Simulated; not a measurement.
# NbVB4: magnetic states

Aim, for NbVB4: make a base run at the listed cell, then find which magnetic order is lowest.

Method: DFT PBEsol, scalar-relativistic, plane waves, PAW.

### Step 1. The structure to begin with

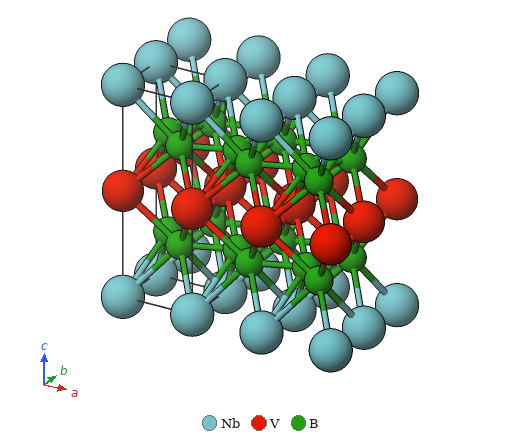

The starting structure, seen slightly off an axis (niobium teal, vanadium red, boron green). 3×2×1 cells are drawn. Atoms on the faces are drawn again on the opposite ones.

Structure file:

```xyz
6
Lattice="3.0551 0.0000 0.0000 -1.5276 2.6458 0.0000 0.0000 0.0000 6.3630" Properties=species:S:1:pos:R:3 pbc="T T T"
Nb    0.0000    0.0000    0.0000
V     0.0000    0.0000    3.1815
B     0.0000    1.7639    4.6709
B     0.0000    1.7639    1.6921
B     1.5276    0.8819    4.6709
B     1.5276    0.8819    1.6921
```

Source of the structure: the Materials Project (structure only). It is taken as it stands there.

### Step 2. Probe: one point at the start

Input file input.yaml:

```yaml
crystal:
  lattice:
    - [3.0551083448, 0.0, 0.0]
    - [-1.5275541724, 2.6458014379, 0.0]
    - [0.0, 0.0, 6.36300548]
  atoms:
    - { symbol: Nb, position: [0.0, 0.0, 0.0] }
    - { symbol: V, position: [0.0, 0.0, 0.5], spin: 2.0 }
    - { symbol: B, position: [0.33333333, 0.66666667, 0.73407728] }
    - { symbol: B, position: [0.33333333, 0.66666667, 0.26592272] }
    - { symbol: B, position: [0.66666667, 0.33333333, 0.73407728] }
    - { symbol: B, position: [0.66666667, 0.33333333, 0.26592272] }
basis:
  ecutwfc: 420
kpoints:
  mp_grid: { grid: [6, 6, 4] }
hamiltonian:
  xc: pbesol
scf:
  occupations: { method: gaussian, width: 0.1 }
output:
  forces: true
  stress: true
  eigenvalues: true
  populations: true
magnetization:
  spin_polarized: true
```

Started as:

```sh
dft run input.yaml --threads 1 --pin off --max-ram 2560MiB --backend cpu --events-out ev --progress --plain --runs-dir out
```

Log, cut to the lines that bear on the results:

```text
[...]
SCF converged after 17 iterations
Magnetization: 0.0759 μB (19.0380 up, 18.9620 down)
Absolute magnetization: 0.0775 μB (∫|ρ↑−ρ↓|, with the PAW one-centre terms)
Spin contamination: 0.0005 ħ² per cell (⟨S²⟩ above its minimum at these occupations)
Per-site moments (μB) at R_I (Å): [(0.003897727571045521, 1.0082500975201378), (0.054469521142632586, 0.9522985456802073), (0.0006361603331239916, 0.7275953954239613), (0.0006361603331239895, 0.7275953954239613), (0.0006361603331239543, 0.7275953954239613), (0.0006361603331239691, [...]
Free energy (F): -7996.072947 eV
[...]
E sigma→0 (E₀):  -7996.062403 eV
Entropy (-TS):   -0.021089 eV (-3.515 meV/atom)
Fermi energy:    17.680403 eV
[...]
--- Forces (eV/Å), atoms counted from 1 ---
  atom   1  Nb     0.00000000    -0.00000000     0.00000000
  atom   2  V      0.00000000    -0.00000000     0.00000000
  atom   3  B      0.00000000    -0.00000000     0.10929297
  atom   4  B     -0.00000000    -0.00000000    -0.10929297
  atom   5  B      0.00000000     0.00000000     0.10929297
  atom   6  B      0.00000000     0.00000000    -0.10929297
[...]
--- Stress (GPa, compression-positive) ---
       -5.366209       0.000000       0.000000
        0.000000      -5.366209       0.000000
        0.000000       0.000000      -7.158070
  P = ⅓ Tr σ = -5.9635 GPa (-59.635 kbar)
--- Band table (eV; the first three rows and the last of 42) ---
  k-point 0 ↑: bands = ["-47.1258", "-37.9532", "-21.2586", "-20.9653", "-20.9653", "-14.3881", "-13.6598", "-13.6598", "3.1172", "5.4642", "8.8946", "13.5006", "13.5006", "13.7462", "14.7883", "15.8299", "15.8299", "15.9994", "15.9994", "16.5359", "16.5359", "18.2170", "18.4803", [...]
--- Löwdin populations: 6 sites ---
  site symbol       q [e]    m [muB]
     0     Nb     12.4030     0.0056
     1      V     12.1399     0.0654
     2      B      3.3408     0.0010
     3      B      3.3408     0.0010
     4      B      3.3408     0.0010
     5      B      3.3408     0.0010
  spilling = 0.002469 (of n_electrons = 38.000000)
```

It took 13 s on 1 thread of Arm Neoverse V2, shared host; peak memory 0.38 GiB.

By site:

```
atom  moment in the atom's sphere (μB)  Löwdin electrons
 Nb1                              0.00             12.40
  V2                              0.05             12.14
  B3                              0.00              3.34
  B4                              0.00              3.34
  B5                              0.00              3.34
  B6                              0.00              3.34
```

The probe gives pressure -6.0 GPa, largest force 0.11 eV/Å, gap on this mesh none (metal). By this gap the next run takes a mesh of 12×12×6.

### Step 3. The base run

input.yaml: that of step 2 with these lines changed.

```diff
@@ -6,4 +6,4 @@
   atoms:
-    - { symbol: Nb, position: [0.0, 0.0, 0.0] }
-    - { symbol: V, position: [0.0, 0.0, 0.5], spin: 2.0 }
+    - { symbol: Nb, position: [0.0, 0.0, 0.0], spin: 0.01 }
+    - { symbol: V, position: [0.0, 0.0, 0.5], spin: 0.11 }
     - { symbol: B, position: [0.33333333, 0.66666667, 0.73407728] }
@@ -15,3 +15,3 @@
 kpoints:
-  mp_grid: { grid: [6, 6, 4] }
+  mp_grid: { grid: [12, 12, 6] }
 hamiltonian:
@@ -25,2 +25,6 @@
   populations: true
+  write_density: true
+  write_potential: true
+  elf: true
+  volumetric_format: npy
 magnetization:
```

Started as:

```sh
dft run input.yaml --threads 1 --pin off --max-ram 2560MiB --backend cpu --events-out ev --progress --plain --runs-dir out
```

Log, cut to the lines that bear on the results:

```text
Warning: RAYON_NUM_THREADS=1 ignored (pool sized by the plan → 1); use --threads N
[...]
Pseudopotentials: kind: paw
Pseudopotential: Nb, paw, valence charge 13, recommended cutoff 420 eV (normal), Nb.paw
Pseudopotential: V, paw, valence charge 13, recommended cutoff 420 eV (normal), V.paw
Pseudopotential: B, paw, valence charge 3, recommended cutoff 420 eV (normal), B.paw
Functional definition: PBEsol
[...]
Crystal: 6 atoms, lattice volume = 51.434 Å³
Basis set: ecut = 420 eV, 993 PW (Γ), exchange–correlation on 48×48×90 points (8 copies of the dense FFT grid, shifted against one another)
Bands: 26, of which v1, the nominal top of the filled ones, is band 19 counted from 1 (18 counted from 0)
Symmetry: 24 space group operations
Space group: P6/mmm (ITA 191), of the structure as read, at distance tolerance 3.7e-5 Å
Magnetic group: BNS 191.233 (UNI 1463), of the structure as read, at distance tolerance 3.7e-5 Å
k-points: 76 of 864
[...]
Starting moments: Σ|m| = 0.12 μB on 2 of 6 sites
[...]
WARN: the starting moments were not kept: the SCF closed with an absolute magnetisation of 4.7e-7 μB, where they sum to 0.12 μB in size (2 sites). That is at most 0.1 of that sum. Measured as dr2_m measures the in/out step, that magnetisation stands 1.1e-13 eV from none, at or under the [...]
Free energy (F): -7996.093268 eV
[...]
E sigma→0 (E₀):  -7996.088195 eV
Entropy (-TS):   -0.010145 eV (-1.691 meV/atom)
Fermi energy:    17.579567 eV
[...]
--- Forces (eV/Å), atoms counted from 1 ---
  atom   1  Nb    -0.00000000     0.00000000     0.00000000
  atom   2  V      0.00000000    -0.00000000     0.00000000
  atom   3  B     -0.00000000    -0.00000000     0.11432253
  atom   4  B     -0.00000000    -0.00000000    -0.11432253
  atom   5  B     -0.00000000     0.00000000     0.11432253
  atom   6  B     -0.00000000     0.00000000    -0.11432253
[...]
--- Stress (GPa, compression-positive) ---
       -5.172691       0.000000       0.000000
        0.000000      -5.172691       0.000000
        0.000000       0.000000      -8.063080
  P = ⅓ Tr σ = -6.1362 GPa (-61.362 kbar)
--- Band table (eV; the first three rows and the last of 152) ---
[... band rows left out ...]
[...]
--- Löwdin populations: 6 sites ---
  site symbol       q [e]    m [muB]
     0     Nb     12.3996    -0.0000
     1      V     12.1439     0.0000
     2      B      3.3405    -0.0000
     3      B      3.3405    -0.0000
     4      B      3.3405    -0.0000
     5      B      3.3405    -0.0000
  spilling = 0.002487 (of n_electrons = 38.000000)
```

Wall time 16 s (1 thread of Arm Neoverse V2, shared host); peak memory 0.45 GiB.

Site by site:

```
atom  Löwdin electrons
 Nb1             12.40
  V2             12.14
  B3              3.34
  B4              3.34
  B5              3.34
  B6              3.34
```

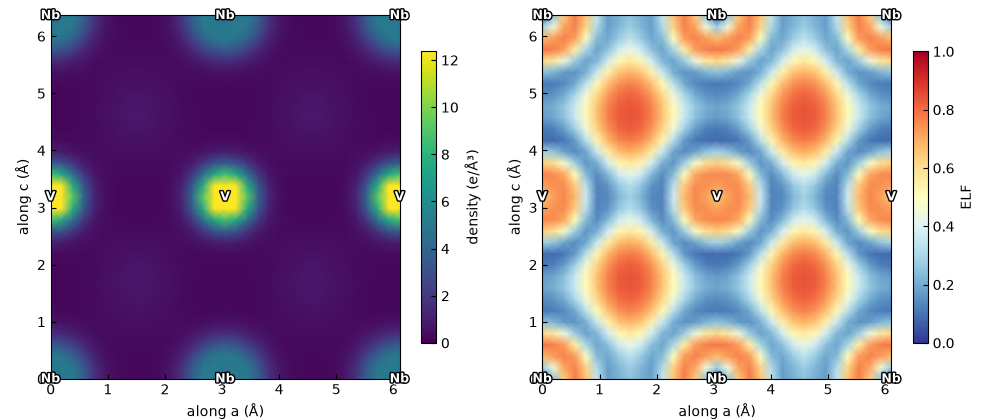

Density (left) and ELF (right) in a lattice plane of the grid's cell (edges 3.06 and 6.36 Å, at 0.000 of the third edge), which holds Nb and V. Only atoms in the plane are labelled; the density scale stops at 12.37 e/Å³. Both are smooth fields of the valence electrons: close to the nuclei they are not physical.

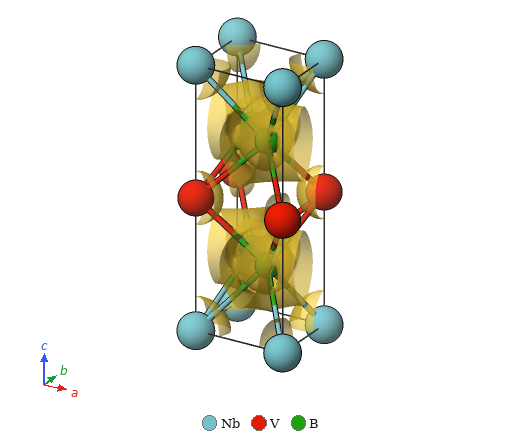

Surface of ELF = 0.57, drawn in one cell.

The highest ELF values outside the cores: 0.84 on the B–B line, 0.9 Å from B; 0.63 beside B, off the lines to its neighbours, 0.9 Å from B.

Result: -1332.6814 eV/atom at zero smearing, pressure -6.14 GPa, largest force 0.114 eV/Å and no gap on the mesh. The moments have vanished. The log warns that the starting moments were lost.

### Step 4. Start: no spin polarisation

Input file input.yaml:

```yaml
crystal:
  lattice:
    - [3.0551083448, 0.0, 0.0]
    - [-1.5275541724, 2.6458014379, 0.0]
    - [0.0, 0.0, 6.36300548]
  atoms:
    - { symbol: Nb, position: [0.0, 0.0, 0.0] }
    - { symbol: V, position: [0.0, 0.0, 0.5] }
    - { symbol: B, position: [0.3333333333, 0.6666666667, 0.73407728] }
    - { symbol: B, position: [0.3333333333, 0.6666666667, 0.26592272] }
    - { symbol: B, position: [0.6666666667, 0.3333333333, 0.73407728] }
    - { symbol: B, position: [0.6666666667, 0.3333333333, 0.26592272] }
basis:
  ecutwfc: 420
kpoints:
  mp_grid: { grid: [12, 12, 6] }
hamiltonian:
  xc: pbesol
scf:
  occupations: { method: gaussian, width: 0.1 }
  lower_state_search: "off"
output:
  forces: true
  stress: true
  eigenvalues: true
```

Started as:

```sh
dft run input.yaml --threads 1 --pin off --max-ram 2560MiB --backend cpu --events-out ev --progress --plain --runs-dir out
```

Log, cut to the lines that bear on the results:

```text
Warning: RAYON_NUM_THREADS=1 ignored (pool sized by the plan → 1); use --threads N
[...]
Pseudopotentials: kind: paw
Pseudopotential: Nb, paw, valence charge 13, recommended cutoff 420 eV (normal), Nb.paw
Pseudopotential: V, paw, valence charge 13, recommended cutoff 420 eV (normal), V.paw
Pseudopotential: B, paw, valence charge 3, recommended cutoff 420 eV (normal), B.paw
Functional definition: PBEsol
[...]
Crystal: 6 atoms, lattice volume = 51.434 Å³
Basis set: ecut = 420 eV, 993 PW (Γ), exchange–correlation on 48×48×90 points (8 copies of the dense FFT grid, shifted against one another)
Bands: 25, of which v1, the nominal top of the filled ones, is band 19 counted from 1 (18 counted from 0)
Symmetry: 24 space group operations
Space group: P6/mmm (ITA 191), of the structure as read, at distance tolerance 3.7e-5 Å
k-points: 76 of 864
[...]
SCF iter   6: F=-7996.093268 eV  HF=-7996.093268 eV  |F-HF|=5.91e-9  |Δ(HF+E_count)|=   2.24e-8  Δρ=3.02e-6  dr2=7.27e-9  ethr=2.63e-10  ⟨swp⟩=6.4  Hψ=6527  notcnv=0
[...]
SCF converged after 6 iterations
Free energy (F): -7996.093268 eV
[...]
E sigma→0 (E₀):  -7996.088195 eV
Entropy (-TS):   -0.010145 eV (-1.691 meV/atom)
Fermi energy:    17.579587 eV
[...]
--- Forces (eV/Å), atoms counted from 1 ---
  atom   1  Nb     0.00000000     0.00000000     0.00000000
  atom   2  V      0.00000000     0.00000000     0.00000000
  atom   3  B     -0.00000000    -0.00000000     0.11428625
  atom   4  B     -0.00000000    -0.00000000    -0.11428625
  atom   5  B      0.00000000     0.00000000     0.11428625
  atom   6  B      0.00000000     0.00000000    -0.11428625
[...]
--- Stress (GPa, compression-positive) ---
       -5.173064      -0.000000       0.000000
        0.000000      -5.173064       0.000000
        0.000000       0.000000      -8.062983
  P = ⅓ Tr σ = -6.1364 GPa (-61.364 kbar)
--- Band table (eV; the first three rows and the last of 76) ---
[... band rows left out ...]
[...]
```

Run time: 3.9 s. Hardware: 1 thread of Arm Neoverse V2, shared host; peak memory 0.38 GiB.

This run gives -1332.6814 eV/atom at zero smearing, pressure -6.14 GPa, largest force 0.114 eV/Å and no gap on the mesh.

### Step 5. Magnetic start: large parallel starting moments

input.yaml: that of step 4 with these lines changed.

```diff
@@ -7,3 +7,3 @@
     - { symbol: Nb, position: [0.0, 0.0, 0.0] }
-    - { symbol: V, position: [0.0, 0.0, 0.5] }
+    - { symbol: V, position: [0.0, 0.0, 0.5], spin: 3.5 }
     - { symbol: B, position: [0.3333333333, 0.6666666667, 0.73407728] }
@@ -25 +25,4 @@
   eigenvalues: true
+  populations: true
+magnetization:
+  spin_polarized: true
```

Started as:

```sh
dft run input.yaml --threads 1 --pin off --max-ram 2560MiB --backend cpu --events-out ev --progress --plain --runs-dir out
```

Log, cut to the lines that bear on the results:

```text
Warning: RAYON_NUM_THREADS=1 ignored (pool sized by the plan → 1); use --threads N
[...]
Pseudopotentials: kind: paw
Pseudopotential: Nb, paw, valence charge 13, recommended cutoff 420 eV (normal), Nb.paw
Pseudopotential: V, paw, valence charge 13, recommended cutoff 420 eV (normal), V.paw
Pseudopotential: B, paw, valence charge 3, recommended cutoff 420 eV (normal), B.paw
Functional definition: PBEsol
[...]
Crystal: 6 atoms, lattice volume = 51.434 Å³
Basis set: ecut = 420 eV, 993 PW (Γ), exchange–correlation on 48×48×90 points (8 copies of the dense FFT grid, shifted against one another)
Bands: 27, of which v1, the nominal top of the filled ones, is band 19 counted from 1 (18 counted from 0)
Symmetry: 24 space group operations
Space group: P6/mmm (ITA 191), of the structure as read, at distance tolerance 3.7e-5 Å
Magnetic group: BNS 191.233 (UNI 1463), of the structure as read, at distance tolerance 3.7e-5 Å
k-points: 76 of 864
[...]
Starting moments: Σ|m| = 3.5 μB on 1 of 6 sites
[...]
WARN: the starting moments were not kept: the SCF closed with an absolute magnetisation of 6.1e-6 μB, where they sum to 3.5 μB in size (1 site). That is at most 0.1 of that sum. Measured as dr2_m measures the in/out step, that magnetisation stands 1.2e-11 eV from none, at or under the [...]
Free energy (F): -7996.093268 eV
[...]
E sigma→0 (E₀):  -7996.088195 eV
Entropy (-TS):   -0.010145 eV (-1.691 meV/atom)
Fermi energy:    17.579570 eV
[...]
--- Forces (eV/Å), atoms counted from 1 ---
  atom   1  Nb     0.00000000     0.00000000     0.00000000
  atom   2  V      0.00000000    -0.00000000     0.00000000
  atom   3  B     -0.00000000    -0.00000000     0.11431769
  atom   4  B     -0.00000000    -0.00000000    -0.11431769
  atom   5  B      0.00000000     0.00000000     0.11431769
  atom   6  B      0.00000000     0.00000000    -0.11431769
[...]
--- Stress (GPa, compression-positive) ---
       -5.172777       0.000000       0.000000
        0.000000      -5.172777       0.000000
        0.000000       0.000000      -8.063109
  P = ⅓ Tr σ = -6.1362 GPa (-61.362 kbar)
--- Band table (eV; the first three rows and the last of 152) ---
[... band rows left out ...]
[...]
--- Löwdin populations: 6 sites ---
  site symbol       q [e]    m [muB]
     0     Nb     12.3996    -0.0000
     1      V     12.1439    -0.0000
     2      B      3.3405     0.0000
     3      B      3.3405     0.0000
     4      B      3.3405     0.0000
     5      B      3.3405     0.0000
  spilling = 0.002487 (of n_electrons = 38.000000)
```

It took 20 s on 1 thread of Arm Neoverse V2, shared host; peak memory 0.44 GiB.

This run gives -1332.6814 eV/atom at zero smearing, pressure -6.14 GPa, largest force 0.114 eV/Å and no gap on the mesh. The moments have vanished. The log warns that the starting moments were lost.

### Step 6. Which state is lowest

All runs keep the base geometry. Energies are extrapolated to zero smearing. The moments by site are integrated in spheres around the atoms, sized by the neighbour distance.

```
                          start                    ends  energy above the lowest (meV/atom)  site moments (μB)  gap on the mesh (eV)  pressure (GPa)  CPU time
                        no spin  non-magnetic (imposed)                                0.00               none                 metal            -6.1     3.9 s
large parallel starting moments            non-magnetic                                0.00     none over 0.05                 metal            -6.1      20 s
```

### Step 7. Results

| quantity | value |
| --- | --- |
| base run | pressure -6.1 GPa, largest force 0.11 eV/Å, no gap on the mesh |
| magnetic state | non-magnetic from all starts in the table |

In words: No start in the table keeps a moment.
